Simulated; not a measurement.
# Knight shifts in TiAl2

Aim: the contact shift that conduction electrons give to the nuclei of TiAl2, and how far it is converged.

Program: an electronic-structure code. Level of theory: DFT, PBE, plane-wave PAW, default files (PAW set soft_2), collinear spin, scalar-relativistic. Results are calculated unless marked as measured.

**1. The starting structure**

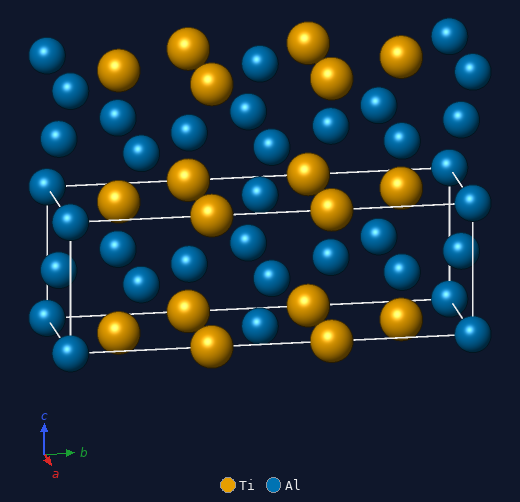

Start, viewed slightly off an axis; titanium orange, aluminium blue. 1×1×2 cells are drawn. This picture shows the conventional cell, with its axes. Some periodic images of atoms are drawn too.

The cell is an entry of the Crystallography Open Database; it need not be the form that is stable at ambient conditions.

**2. Applying a field to the spins**

A field acting on the spins alone polarises the electrons at the Fermi level, and through exchange the cores. The spin density that this leaves at a nucleus gives the contact field (2μ₀/3) μB ρ_s, and its ratio to B is the isotropic contact shift K; the spin-dipolar anisotropy is not included. The field, 200 T, is far above laboratory fields so that the moment stands clear of numerical noise; it splits the spins by 23 meV, against a smearing of 70 meV. The net moment comes from states near the Fermi level, so the mesh must be dense.

File input.yaml:

```yaml
crystal:
  lattice:
    - [1.97955, -6.0472, 0.0]
    - [1.97955, 6.0472, 0.0]
    - [0.0, 0.0, 4.0315]
  atoms:
    - { symbol: Ti, position: [0.351, 0.649, 0.0] }
    - { symbol: Ti, position: [0.649, 0.351, 0.0] }
    - { symbol: Al, position: [0.5, 0.5, 0.5] }
    - { symbol: Al, position: [0.176, 0.824, 0.5] }
    - { symbol: Al, position: [0.824, 0.176, 0.5] }
    - { symbol: Al, position: [0.0, 0.0, 0.0] }
kpoints:
  mp_grid: { grid: [9, 9, 9] }
scf:
  lower_state_search: "off"
  occupations: { method: fermi_dirac, width: 0.07 }
  convergence: { dr2_threshold: 1.0e-10 }
hamiltonian:
  xc: pbe
output:
  efg:
    contact_densities: true
    quadrupole_moments_barn: { Ti: 0.302, Al: 0.1466 }
  forces: false
  dos: { de: 0.02 }
  write_density: true
  write_potential: true
  elf: true
  volumetric_format: npy
magnetization:
  spin_polarized: true
  magnetic_field: 200
```

Run with:

```
$ dft run input.yaml --threads 4 --pin off --max-ram 8192MiB --backend cpu --events-out ev --progress --plain --runs-dir out
```

Numbers of over 12 decimals in the logs are rounded to 6 here.

The log of the run:

```text
[a pick of lines, long numbers rounded; other set-up, energy and force rows are left out]
Functional definition: PBE
Basis set: ecut = 420 eV, 1899 PW (Γ)
Symmetry: 8 space group operations
k-points: 125 of 729
SCF iter   1: F=—  HF=-7152.334965 eV  |F-HF|=—  |Δ(HF+E_count)|=         —  Δρ=1.66e-2 (↑1.64e-2 ↓1.66e-2)  dr2=1.25e0  dr2_m=8.21e-5  M=0.030 μB ∫|m|=0.030 μB  β_m=1.00  ethr=3.10e-3  ⟨swp⟩=6.5  Hψ=33426  notcnv=0
preconditioner: auto → Kerker (q_TF=auto, 2.315 Å⁻¹)  [metal: Δε(μ)=0.008 eV  Ē_g=5.263 eV  σ=0.070 eV  W_gap=0.03  n_scr=26 (ndim 8)  ℏωp=16.9 eV  f_vac=0.000  D(μ)=2.59/eV (n_scr^D=14)]
SCF iter   2: F=—  HF=-7147.041604 eV  |F-HF|=—  |Δ(HF+E_count)|=    5.29e0  Δρ=7.07e-2 (↑7.07e-2 ↓5.17e-2)  dr2=1.77e0  dr2_m=3.20e0  M=6.007 μB ∫|m|=6.007 μB  ethr=3.10e-3  ⟨swp⟩=2.0  Hψ=10259  notcnv=0  defer=3
SCF iter   3: F=—  HF=-7150.984034 eV  |F-HF|=—  |Δ(HF+E_count)|=         —  Δρ=3.66e-2 (↑3.62e-2 ↓3.66e-2)  dr2=7.63e-1  dr2_m=1.06e0  M=1.979 μB ∫|m|=2.070 μB  β_m=0.30  ethr=3.10e-3  ⟨swp⟩=2.0  Hψ=10258  notcnv=0  defer=3
SCF iter   4: F=—  HF=-7151.291490 eV  |F-HF|=—  |Δ(HF+E_count)|=   3.07e-1  Δρ=3.11e-2 (↑3.11e-2 ↓2.93e-2)  dr2=4.74e-1  dr2_m=7.37e-1  M=1.570 μB ∫|m|=1.692 μB  β_m=0.30  ethr=2.12e-3  ⟨swp⟩=1.0  Hψ=7602  notcnv=0  defer=3
SCF iter   5: F=—  HF=-7151.372651 eV  |F-HF|=—  |Δ(HF+E_count)|=   8.12e-2  Δρ=2.40e-2 (↑2.24e-2 ↓2.40e-2)  dr2=2.77e-2  dr2_m=4.73e-1  M=1.278 μB ∫|m|=1.427 μB  β_m=0.30  ethr=1.32e-3  ⟨swp⟩=2.1  Hψ=10683  notcnv=0  defer=16
SCF iter   6: F=—  HF=-7151.526239 eV  |F-HF|=—  |Δ(HF+E_count)|=   1.54e-1  Δρ=1.93e-2 (↑1.92e-2 ↓1.93e-2)  dr2=1.74e-3  dr2_m=3.26e-1  M=1.030 μB ∫|m|=1.197 μB  β_m=0.30  ethr=7.71e-5  ⟨swp⟩=2.1  Hψ=9794  notcnv=0  defer=22
SCF iter   7: F=—  HF=-7151.630716 eV  |F-HF|=—  |Δ(HF+E_count)|=   1.04e-1  Δρ=1.63e-2 (↑1.63e-2 ↓1.54e-2)  dr2=2.46e-3  dr2_m=2.23e-1  M=0.841 μB ∫|m|=1.015 μB  β_m=0.30  ethr=4.82e-6  ⟨swp⟩=2.5  Hψ=10810  notcnv=0  defer=22
SCF iter   8: F=—  HF=-7151.699348 eV  |F-HF|=—  |Δ(HF+E_count)|=   6.86e-2  Δρ=1.30e-2 (↑1.30e-2 ↓1.30e-2)  dr2=1.48e-4  dr2_m=1.49e-1  M=0.701 μB ∫|m|=0.872 μB  β_m=0.30  ethr=4.82e-6  ⟨swp⟩=2.5  Hψ=10647  notcnv=0  defer=22
SCF iter   9: F=—  HF=-7151.744375 eV  |F-HF|=—  |Δ(HF+E_count)|=   4.50e-2  Δρ=1.08e-2 (↑1.08e-2 ↓1.06e-2)  dr2=2.46e-4  dr2_m=1.01e-1  M=0.587 μB ∫|m|=0.750 μB  β_m=0.30  ethr=4.11e-7  ⟨swp⟩=2.1  Hψ=11434  notcnv=0  defer=19
SCF iter  10: F=—  HF=-7151.774334 eV  |F-HF|=—  |Δ(HF+E_count)|=   3.00e-2  Δρ=8.82e-3 (↑8.82e-3 ↓8.82e-3)  dr2=1.12e-4  dr2_m=6.87e-2  M=0.496 μB ∫|m|=0.647 μB  β_m=0.30  ethr=4.11e-7  ⟨swp⟩=2.1  Hψ=11379  notcnv=0  defer=17
[...]
SCF iter  13: F=—  HF=-7151.840517 eV  |F-HF|=—  |Δ(HF+E_count)|=   6.03e-3  Δρ=6.08e-4 (↑6.08e-4 ↓2.72e-4)  dr2=3.30e-4  dr2_m=1.40e-4  M=0.066 μB ∫|m|=0.085 μB  β_m=0.78  ethr=3.10e-7  ⟨swp⟩=3.0  Hψ=13666  notcnv=0  defer=8
SCF iter  14: F=—  HF=-7151.840768 eV  |F-HF|=—  |Δ(HF+E_count)|=   2.51e-4  Δρ=3.09e-4 (↑1.86e-4 ↓3.09e-4)  dr2=1.02e-4  dr2_m=4.02e-5  M=0.059 μB ∫|m|=0.067 μB  β_m=0.85  ethr=3.10e-7  ⟨swp⟩=2.0  Hψ=11411  notcnv=0  defer=6
SCF iter  15: F=—  HF=-7151.840769 eV  |F-HF|=—  |Δ(HF+E_count)|=         —  Δρ=3.54e-4 (↑3.54e-4 ↓3.10e-4)  dr2=3.73e-6  dr2_m=9.74e-5  M=0.031 μB ∫|m|=0.031 μB  β_m=0.85  ethr=2.84e-7  ⟨swp⟩=6.5  Hψ=22797  notcnv=0
SCF iter  16: F=—  HF=-7151.840842 eV  |F-HF|=—  |Δ(HF+E_count)|=   7.30e-5  Δρ=2.06e-4 (↑1.47e-4 ↓2.06e-4)  dr2=5.83e-6  dr2_m=2.73e-5  M=0.039 μB ∫|m|=0.039 μB  β_m=0.93  ethr=1.04e-8  ⟨swp⟩=2.0  Hψ=13165  notcnv=0
SCF iter  17: F=—  HF=-7151.840882 eV  |F-HF|=—  |Δ(HF+E_count)|=   3.96e-5  Δρ=2.00e-4 (↑2.00e-4 ↓6.55e-5)  dr2=8.51e-5  dr2_m=5.64e-6  M=0.045 μB ∫|m|=0.045 μB  β_m=0.70  ethr=1.04e-8  ⟨swp⟩=2.3  Hψ=11400  notcnv=0  recentre
SCF iter  18: F=—  HF=-7151.840871 eV  |F-HF|=—  |Δ(HF+E_count)|=   1.02e-5  Δρ=4.62e-5 (↑3.21e-5 ↓4.62e-5)  dr2=3.22e-7  dr2_m=1.34e-6  M=0.047 μB ∫|m|=0.047 μB  β_m=0.85  ethr=1.04e-8  ⟨swp⟩=2.0  Hψ=11270  notcnv=0
SCF iter  19: F=—  HF=-7151.840874 eV  |F-HF|=—  |Δ(HF+E_count)|=   2.15e-6  Δρ=4.70e-6 (↑3.17e-6 ↓4.70e-6)  dr2=4.79e-9  dr2_m=1.35e-8  M=0.049 μB ∫|m|=0.049 μB  β_m=0.92  ethr=8.94e-10  ⟨swp⟩=2.0  Hψ=11267  notcnv=0
SCF iter  20: F=—  HF=-7151.840874 eV  |F-HF|=—  |Δ(HF+E_count)|=   2.77e-8  Δρ=4.25e-7 (↑3.62e-7 ↓4.25e-7)  dr2=7.66e-11  dr2_m=1.25e-10  M=0.049 μB ∫|m|=0.050 μB  β_m=0.96  ethr=1.00e-12  ⟨swp⟩=2.0  Hψ=20872  notcnv=0
SCF iter  21: F=-7151.840874 eV  HF=-7151.840874 eV  |F-HF|=2.73e-12  |Δ(HF+E_count)|=  4.43e-10  Δρ=7.65e-8 (↑7.18e-8 ↓7.65e-8)  dr2=4.40e-12  dr2_m=3.61e-12  M=0.049 μB ∫|m|=0.050 μB  β_m=0.98  ethr=1.00e-12  ⟨swp⟩=3.0  Hψ=13080  notcnv=0
SCF iter  22: F=-7151.840874 eV  HF=-7151.840874 eV  |F-HF|=1.82e-12  |Δ(HF+E_count)|=  1.18e-11  Δρ=9.40e-9 (↑7.84e-9 ↓9.40e-9)  dr2=4.24e-14  dr2_m=4.66e-14  M=0.049 μB ∫|m|=0.050 μB  ethr=1.00e-12  ⟨swp⟩=1.0  Hψ=14041  notcnv=0
SCF converged after 22 iterations
Magnetization: 0.0491 μB (18.0246 up, 17.9754 down)
Absolute magnetization: 0.0498 μB (∫|ρ↑−ρ↓|, with the PAW one-centre terms)
Per-site moments (μB) at R_I (Å): [(0.016310, 1.104242), (0.016310, 1.104242), (0.000599535, 1.115329), (0.000399278, 1.100889), (0.000399278, 1.100889), (0.00136617, 1.104242)]
Free energy (F): -7151.840874 eV
Fermi energy:    10.095784 eV
--- PAW observables at the nuclei: V_zz in 10²¹ V/m², potentials from the cell's mean, atoms counted from 1 ---
  atom   1  Ti V_zz =    -1.911843   η = 0.5659   by run symmetry: allowed   C_q = -13.9609 MHz
            electrostatic potential = -2528.725122 V   contact ρ = 56782.423002 e/Å³   contact ρ_s (e/Å³): all electrons -0.000242, valence +0.029428
  atom   2  Ti V_zz =    -1.911843   η = 0.5659   by run symmetry: allowed   C_q = -13.9609 MHz
            electrostatic potential = -2528.725122 V   contact ρ = 56782.423002 e/Å³   contact ρ_s (e/Å³): all electrons -0.000242, valence +0.029428
  atom   3  Al V_zz =    +3.153111   η = 0.4547   by run symmetry: allowed   C_q = +11.1771 MHz
            electrostatic potential = -1232.178964 V   contact ρ = 10085.651418 e/Å³   contact ρ_s (e/Å³): all electrons -0.005603, valence -0.005671
  atom   4  Al V_zz =    +1.558770   η = 0.6975   by run symmetry: allowed   C_q = +5.5255 MHz
            electrostatic potential = -1232.041880 V   contact ρ = 10084.822577 e/Å³   contact ρ_s (e/Å³): all electrons -0.010896, valence -0.010983
  atom   5  Al V_zz =    +1.558770   η = 0.6975   by run symmetry: allowed   C_q = +5.5255 MHz
            electrostatic potential = -1232.041880 V   contact ρ = 10084.822577 e/Å³   contact ρ_s (e/Å³): all electrons -0.010896, valence -0.010983
  atom   6  Al V_zz =    +3.016284   η = 0.4103   by run symmetry: allowed   C_q = +10.6920 MHz
            electrostatic potential = -1232.229204 V   contact ρ = 10085.936314 e/Å³   contact ρ_s (e/Å³): all electrons -0.001052, valence -0.001214
--- Band table (eV; the first three rows and the last of 250) ---
  k-point 0 ↑: bands = ["-46.6246", "-46.6075", "-22.9699", "-22.9488", "-22.9292", "-22.9221", "-22.8685", "-22.8072", "0.2031", "4.1476", "4.3065", "7.8372", "8.2155", "8.4356", "8.4511", "9.3520", "9.4484", "9.5373", "10.5565", "10.8121", "10.9603", "11.0284", "11.5625", "12.9274", "13.0511", "13.7213"]
  k-point 1 ↑: bands = ["-46.6245", "-46.6074", "-22.9719", "-22.9504", "-22.9290", "-22.9219", "-22.8684", "-22.8071", "0.3187", "4.1957", "4.4172", "6.8998", "8.4413", "8.4895", "8.5212", "9.2985", "9.4126", "9.8235", "10.3138", "10.6659", "10.8054", "11.5520", "11.6105", "13.0520", "13.1810", "13.1934"]
  k-point 2 ↑: bands = ["-46.6243", "-46.6072", "-22.9769", "-22.9545", "-22.9283", "-22.9216", "-22.8681", "-22.8069", "0.6600", "4.3057", "4.7415", "5.6634", "8.2727", "8.3202", "8.6449", "9.1077", "9.4609", "10.2183", "10.3676", "10.4578", "10.4679", "11.7047", "12.4078", "12.4549", "12.9328", "13.2985"]
  k-point 124 ↓: bands = ["-46.5840", "-46.5699", "-22.9464", "-22.9286", "-22.8837", "-22.8626", "-22.8260", "-22.7919", "2.4575", "3.1206", "3.7248", "5.5201", "8.1001", "8.2213", "8.2241", "9.2144", "10.1500", "10.4970", "10.7983", "11.2900", "11.3104", "11.6643", "12.2426", "12.4801", "12.5811", "12.9932"]
```

Wall time 26 s (4 threads of Arm Neoverse V1, shared host); peak memory 0.76 GiB; 1.7 min of CPU time.

The moment is 0.0491 μB a cell, a spin susceptibility of 22.9 × 10⁻⁶ emu per mole of atoms. With 7.769 T for 1 e/Å³:

| site | nucleus | contact shift (ppm) | from valence states | rest (mostly cores) |
| --- | --- | --- | --- | --- |
| Ti | 47Ti | -9.4 | 1140 | -1150 |
| Al(1) | 27Al | -218 | -220 | 2.6 |
| Al(2) | 27Al | -423 | -427 | 3.4 |
| Al(3) | 27Al | -41 | -47 | 6.3 |

The split depends on the files: semicore shells that they treat as valence count in the first part.

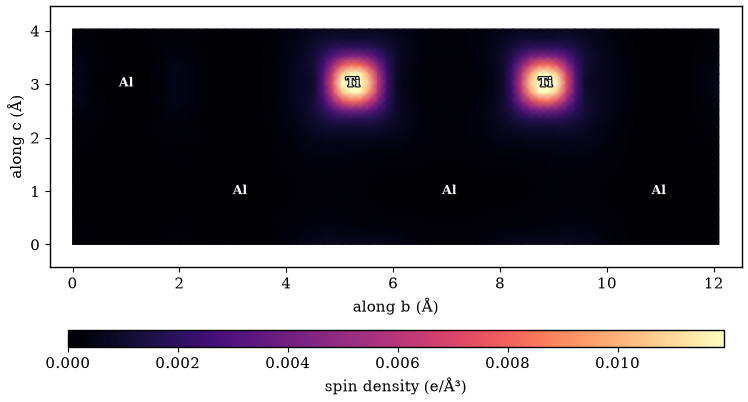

Spin density in the bc plane of the conventional cell at fractional x = 0.000, with atoms of Ti and Al within 0.2 Å of it. The map starts off the cell's origin, so that atoms lie inside it.

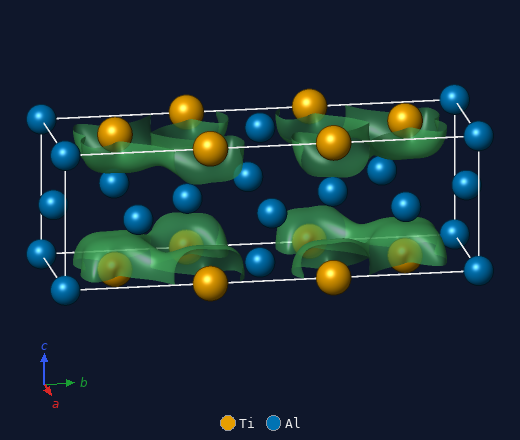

Surface of spin density = 6.7e-4 e/Å³, which holds about 70 % of the integral of its size.

**3. Is the response linear?**

The shift is a ratio that holds only while the moment grows in step with the field, so the field is doubled.

input.yaml, as its differences from that of step 2:

```diff
@@ -25,9 +25,4 @@
   forces: false
-  dos: { de: 0.02 }
-  write_density: true
-  write_potential: true
-  elf: true
-  volumetric_format: npy
 magnetization:
   spin_polarized: true
-  magnetic_field: 200
+  magnetic_field: 400
```

The log of the run:

```text
[a pick of lines, long numbers rounded; other set-up, energy and force rows are left out]
[...]
Basis set: ecut = 420 eV, 1899 PW (Γ)
[... 1 set-up line as in the run before ...]
k-points: 125 of 729
[...]
SCF converged after 19 iterations
Magnetization: 0.0983 μB (18.0491 up, 17.9509 down)
Absolute magnetization: 0.0995 μB (∫|ρ↑−ρ↓|, with the PAW one-centre terms)
Per-site moments (μB) at R_I (Å): [(0.032609, 1.104242), (0.032609, 1.104242), (0.00120033, 1.115329), (0.000801037, 1.100889), (0.000801037, 1.100889), (0.00273625, 1.104242)]
Free energy (F): -7151.841727 eV
Fermi energy:    10.096430 eV
[...]
atom   1  Ti V_zz =    -1.910898   η = 0.5676   by run symmetry: allowed   C_q = -13.9540 MHz
[...]
atom   2  Ti V_zz =    -1.910898   η = 0.5676   by run symmetry: allowed   C_q = -13.9540 MHz
[...]
atom   3  Al V_zz =    +3.152365   η = 0.4541   by run symmetry: allowed   C_q = +11.1744 MHz
[...]
atom   4  Al V_zz =    +1.558989   η = 0.6972   by run symmetry: allowed   C_q = +5.5263 MHz
[...]
atom   5  Al V_zz =    +1.558989   η = 0.6972   by run symmetry: allowed   C_q = +5.5263 MHz
[...]
atom   6  Al V_zz =    +3.015378   η = 0.4112   by run symmetry: allowed   C_q = +10.6888 MHz
[...]
```

Run time: 21 s. Hardware: 4 threads; peak memory 0.75 GiB.

The moment goes from 0.0491 to 0.0983 μB, a factor of 2.00, and the shift of Ti from -9.4 to -8.7 ppm. The response is linear on all sites, to 3 % of the larger of shift and valence part or 3 ppm; the largest move is +1 ppm, on Al(1).

**4. Other settings**

Each row names what differs in the settings from the first run, the PAW files staying the same unless named (PBE, default files (PAW set soft_2), mesh 9×9×9, fermi dirac smearing of 0.07 eV, cutoff 420 eV, 200 T). Shifts in ppm; times on 4 threads of Arm Neoverse V1, shared host.

| run | time | χ_s (10⁻⁶ emu/mol) | Ti | Al(1) | Al(2) | Al(3) |
| --- | --- | --- | --- | --- | --- | --- |
| first run | 26 s | 22.9 | -9.4 | -218 | -423 | -41 |
| fermi dirac 0.15 eV | 27 s | 25.5 | 4.2 | -170 | -431 | -16 |
| mesh 11×11×11 | 45 s | 23.0 | 50 | -163 | -422 | 32 |
| PBEsol | 22 s | 22.2 | -20 | -183 | -361 | 25 |

**5. What came out**

```json
{"47Ti contact shift": "-9.4 ppm", "27Al contact shift, Al(1)": "-218 ppm", "27Al contact shift, Al(2)": "-423 ppm", "27Al contact shift, Al(3)": "-41 ppm", "spin susceptibility": "22.9 × 10⁻⁶ emu per mole of atoms"}
```

The spin part of the Knight shift is -9.4 ppm on Ti, -218 ppm on Al(1), -423 ppm on Al(2) and -41 ppm on Al(3) in the first run. For its size, with shifts under 60 ppm counted as 60, Al(3) moves most with the settings. Widening the smearing to 0.15 eV changes the shift of Al(3) by +25 ppm. The finer mesh 11×11×11 changes the shift of Al(3) by +73 ppm; at least one site moves by over 5 %, so the first run is not converged in the mesh. Another functional changes the shift of Al(3) by +66 ppm (PBEsol). Over the rows of this table on the first cell the shift spans -20 to 50 ppm on Ti, -218 to -163 ppm on Al(1), -431 to -361 ppm on Al(2) and -41 to 32 ppm on Al(3). On Ti and Al(3) the runs differ even in sign. On Ti the cores give a negative part that nearly cancels the valence part, as is usual where d states carry the induced moment. 1 further run of this session (failed, refused or on trial settings) is not shown. The orbital shift is left out; on d- and f-block metals such as Ti it can be large.

[Logs are printed without paths, hosts, clocks, repeated set-up lines and the standing remarks that a program may print on its own settings, such as how far it seeks lower states.]

[Hosts, paths, dates, database ids (printed as entryN), source tags and the programs' standing remarks are cut or masked in the printed files.]
